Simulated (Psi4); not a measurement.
# NS (Mononitrogen monosulfide) at UTPSSh/cc-pVTZ

What is the energy change on altering one bond length of NS (Mononitrogen monosulfide) at UTPSSh/cc-pVTZ? Input form: a Python script.

The results are computed with Psi4 1.11.

5 further runs of the same task are left out: 5 that didn't finish.

**What was measured.**

From NIST CCCBDB, for the gas: dipole moment 1.81 D.

The results are compared with them further down.

### 1 The system as given

NS: 2 atoms, total charge 0, spin state doublet. As SMILES, `[N]=S`. The coordinates come from a PBE0-D4/def2-TZVP relaxation.

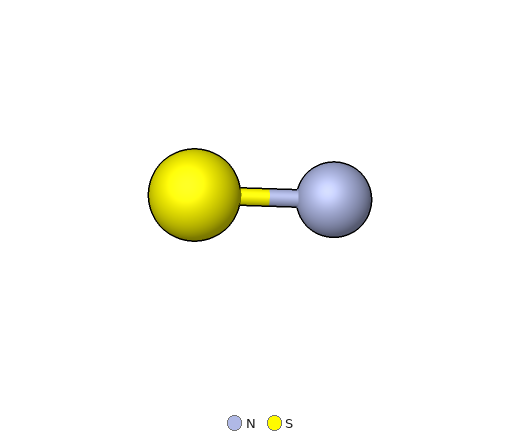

Viewed from a chosen angle; nitrogen light blue, sulfur yellow.

### 2 The energy at UTPSSh/cc-pVTZ

The input, ns.xyz:

```xyz
2
NS
N      0.000000     0.000000    -0.011220
S      0.000000     0.000000     1.474400
```

The input, job.py:

```python
import psi4

psi4.set_memory(2200000000)
psi4.set_num_threads(1)
psi4.set_output_file('ns.out', False)

with open('ns.xyz') as f:
    atoms = ''.join(f.readlines()[2:])
m = psi4.geometry('0 2\n' + atoms + 'symmetry c1\nno_reorient\nno_com')

options = {'basis': 'cc-pVTZ', 'reference': 'uks', 'puream': True, 'e_convergence': 1e-09, 'd_convergence': 1e-08, 'scf_type': 'pk', 'dft_radial_points': 99, 'dft_spherical_points': 590, 'maxiter': 100}
psi4.set_options(options)

E, wfn = psi4.energy("tpssh", molecule=m, return_wfn=True)
print(f'tpssh energy: {E:.10f} Eh')
for k, v in sorted(psi4.core.scalar_variables().items()):
    print(f'{k:45s} {v:18.10f}')
```

Launch:

```sh
python job.py
```

ns.out:

```text
[...]
  Running in c1 symmetry.
[...]
  Nuclear repulsion =   39.894352253631482
[...]
  Multiplicity = 2
[...]
  Nalpha       = 12
  Nbeta        = 11
[...]
    Number of basis functions: 64
[...]
   @UKS iter   1:  -452.66487158953578   -2.29270e-02   1.16009e-02 DIIS/ADIIS
[...]
   @UKS iter  13:  -452.91907147760031   -1.30740e-12   3.69648e-09 DIIS
[...]
   @S^2 Observed:                7.570544254E-01
[...]
    Orbital Energies [Eh]
    ---------------------
    Alpha Occupied:
       1A    -88.813726     2A    -14.324525     3A     -7.938922
       4A     -5.888740     5A     -5.886144     6A     -5.884663
       7A     -0.925492     8A     -0.591030     9A     -0.397654
      10A     -0.381826    11A     -0.369292    12A     -0.203185
    Alpha Virtual:
      13A     -0.148807    14A      0.036961    15A      0.262454
      16A      0.263983    17A      0.279867    18A      0.296944
      19A      0.298306    20A      0.325157    21A      0.409380
      22A      0.414240    23A      0.417752    24A      0.497121
      25A      0.504898    26A      0.810120    27A      0.845964
[...]
  @UKS Final Energy:  -452.91907147760031
   => Energetics <=
    Nuclear Repulsion Energy =             39.8943522536314816
    One-Electron Energy =                -702.7582827415058091
    Two-Electron Energy =                 239.3106786332569129
    DFT Exchange-Correlation Energy =     -29.3658196229828974
    Empirical Dispersion Energy =           0.0000000000000000
    VV10 Nonlocal Energy =                  0.0000000000000000
    Total Energy =                       -452.9190714776003119
[...]
 Multipole Moments:
 ------------------------------------------------------------------------------------
     Multipole            Electronic (a.u.)      Nuclear  (a.u.)        Total (a.u.)
 ------------------------------------------------------------------------------------
 L = 1.  Multiply by 2.5417464519 to convert [e a0] to [Debye]
 Dipole X            :          0.0000000            0.0000000            0.0000000
 Dipole Y            :         -0.0000000            0.0000000           -0.0000000
 Dipole Z            :        -43.7491450           44.4309761            0.6818311
 Magnitude           :                                                    0.6818311
[...]
```

On the terminal:

```text
tpssh energy: -452.9190714776 Eh
CURRENT ENERGY                                   -452.9190714776
CURRENT REFERENCE ENERGY                         -452.9190714776
DD SOLVATION ENERGY                                 0.0000000000
DFT FUNCTIONAL TOTAL ENERGY                      -452.9190714776
DFT TOTAL ENERGY                                 -452.9190714776
DFT VV10 ENERGY                                     0.0000000000
DFT XC ENERGY                                     -29.3658196230
GRID ELECTRONS ALPHA                               11.9999999499
GRID ELECTRONS BETA                                10.9999999554
GRID ELECTRONS TOTAL                               22.9999999054
NUCLEAR REPULSION ENERGY                           39.8943522536
ONE-ELECTRON ENERGY                              -702.7582827415
PCM POLARIZATION ENERGY                             0.0000000000
PE ENERGY                                           0.0000000000
SCF ITERATION ENERGY                             -452.9190714776
SCF ITERATIONS                                     13.0000000000
SCF TOTAL ENERGY                                 -452.9190714776
TWO-ELECTRON ENERGY                               239.3106786333
XC GRID RADIAL POINTS                              99.0000000000
XC GRID SPHERICAL POINTS                          590.0000000000
XC GRID TOTAL POINTS                           108960.0000000000
```

It took 35 s on 1 thread of Intel Xeon at 2.50GHz (Skylake/Cascade Lake), shared host; peak memory 0.93 GiB.

### 3 The distorted shape

The input, run.py:

```python
import psi4

psi4.set_memory('2200 MB')
psi4.set_num_threads(1)
psi4.set_output_file('psi4.out', False)

geom = psi4.geometry("""
0 2
N      0.00000000     0.00000000    -3.39016867
S      0.00000000     0.00000000     2.78621220
units bohr
symmetry c1
no_reorient
no_com
""")

psi4.set_options({
    'reference': 'uks',
    'puream': True,
    'e_convergence': 1e-09,
    'd_convergence': 1e-08,
    'scf_type': 'pk',
    'dft_radial_points': 99,
    'dft_spherical_points': 590,
    'maxiter': 100,
})

e, wfn = psi4.energy("tpssh/cc-pVTZ", molecule=geom, return_wfn=True)
psi4.oeprop(wfn, "MAYER_INDICES", "MULLIKEN_CHARGES", "QUADRUPOLE", title="TPSSH")
print('E =', round(e, 9))
```

Launch:

```sh
python run.py
```

psi4.out, cut to the lines that bear on the results:

```text
[...]
  Running in c1 symmetry.
[...]
  Nuclear repulsion =   18.133596738505538
[...]
  Multiplicity = 2
[...]
  Nalpha       = 12
  Nbeta        = 11
[...]
    Number of basis functions: 64
[...]
   @UKS iter   1:  -452.54940599353392   -6.29237e-01   5.06800e-03 ADIIS/DIIS
[...]
   @UKS iter  15:  -452.74767291836048   -2.55795e-12   2.23005e-09 DIIS
[...]
   @S^2 Observed:                2.700138623E+00
[...]
  @UKS Final Energy:  -452.74767291836048
   => Energetics <=
    Nuclear Repulsion Energy =             18.1335967385055383
    One-Electron Energy =                -659.6266878869494121
    Two-Electron Energy =                 218.0175770547017180
    DFT Exchange-Correlation Energy =     -29.2721588246182947
    Empirical Dispersion Energy =           0.0000000000000000
    VV10 Nonlocal Energy =                  0.0000000000000000
    Total Energy =                       -452.7476729183604789
[...]
 Multipole Moments:
 ------------------------------------------------------------------------------------
     Multipole            Electronic (a.u.)      Nuclear  (a.u.)        Total (a.u.)
 ------------------------------------------------------------------------------------
 L = 1.  Multiply by 2.5417464519 to convert [e a0] to [Debye]
 Dipole X            :         -0.0000000            0.0000000           -0.0000000
 Dipole Y            :          0.0000000            0.0000000            0.0000000
 Dipole Z            :        -20.8927133           20.8482145           -0.0444987
 Magnitude           :                                                    0.0444987
 L = 2.  Multiply by 1.3450342976 to convert [e a0^2] to [Debye ang]
 Quadrupole XX       :        -12.9594464            0.0000000          -12.9594464
 Quadrupole XY       :          0.0149309            0.0000000            0.0149309
[...]
  Mulliken Charges: (a.u.)
   Center  Symbol    Alpha    Beta     Spin     Total
       1     N     4.98044  2.01116  2.96928  0.00840
       2     S     7.01956  8.98884 -1.96928 -0.00840
   Total alpha = 12.00000, Total beta = 11.00000, Total charge = -0.00000
  Mayer Bond Indices:
  Total Bond Index:
  Irrep: 1 Size: 2 x 2
                 1                   2
[...]
```

The script printed:

```text
E = -452.747672918
```

It took 37 s on 1 thread of Intel Xeon at 2.50GHz (Skylake/Cascade Lake), shared host; peak memory 0.87 GiB.

### 4 Outcome

At UTPSSh/cc-pVTZ:

| quantity | value |
| --- | --- |
| first shape: total energy | -452.91907 Eh |
| first shape: dipole moment | 1.73 D |
| first shape: HOMO energy (highest over α and β) | -5.53 eV |
| first shape: LUMO energy (lowest over α and β) | -4.05 eV |
| first shape: ⟨S²⟩ | 0.757 |
| distorted shape: total energy | -452.74767 Eh |
| distorted shape: dipole moment | 0.11 D |
| distorted shape: HOMO energy (highest over α and β) | -6.74 eV |
| distorted shape: LUMO energy (lowest over α and β) | -4.90 eV |
| distorted shape: ⟨S²⟩ | 2.700 |
| energy change with the N1–S2 bond stretched from 1.486 to 3.268 Å | 4.664 eV |

With the N1–S2 bond stretched from 1.486 to 3.268 Å the energy rises by 4.66 eV (450 kJ/mol). The first shape isn't relaxed at this level, so the change isn't measured from a minimum. Experiment gives 1.81 D for the dipole moment (NIST CCCBDB), so the computed value is 0.08 D (4 %) too low. ⟨S²⟩ (distorted shape) is 2.70 where a pure doublet has 0.75: the reference is spin-contaminated.
